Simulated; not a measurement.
# Atomic motion in the optical modes of N₂

N₂, tetragonal, space group P4₂/mnm (No. 136); a = 3.715 Å and c = 4.960 Å. The arrows show how the atoms move in three of the vibrations at the zone centre; half a period later all arrows turn round. Modes computed with LDA by linear response (a plane-wave cutoff of 420 eV and 6 × 6 × 6 k-points), at the computed lattice constants.

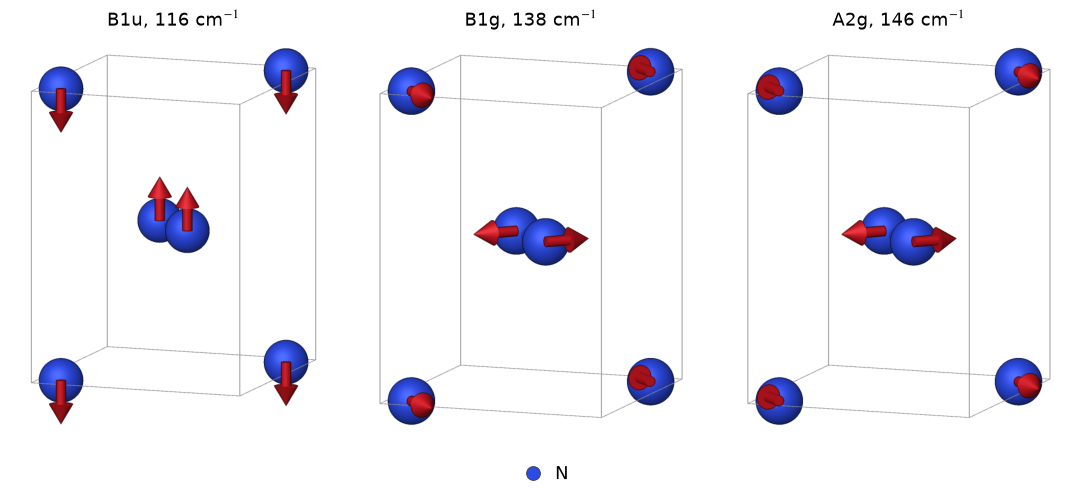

The B1u mode at 116 cm⁻¹. It absorbs no infrared light. The B1g mode at 138 cm⁻¹. It absorbs no infrared light. The A2g mode at 146 cm⁻¹. It absorbs no infrared light.

The structure is taken as given: this run doesn't tell whether it is the form that the compound takes at room conditions.

Measured cost: 27 s on 2 threads of Arm Neoverse V2, shared host (DFPT phonons, LDA, N, 4 atoms, k-mesh 6×6×6, cutoff 420 eV).
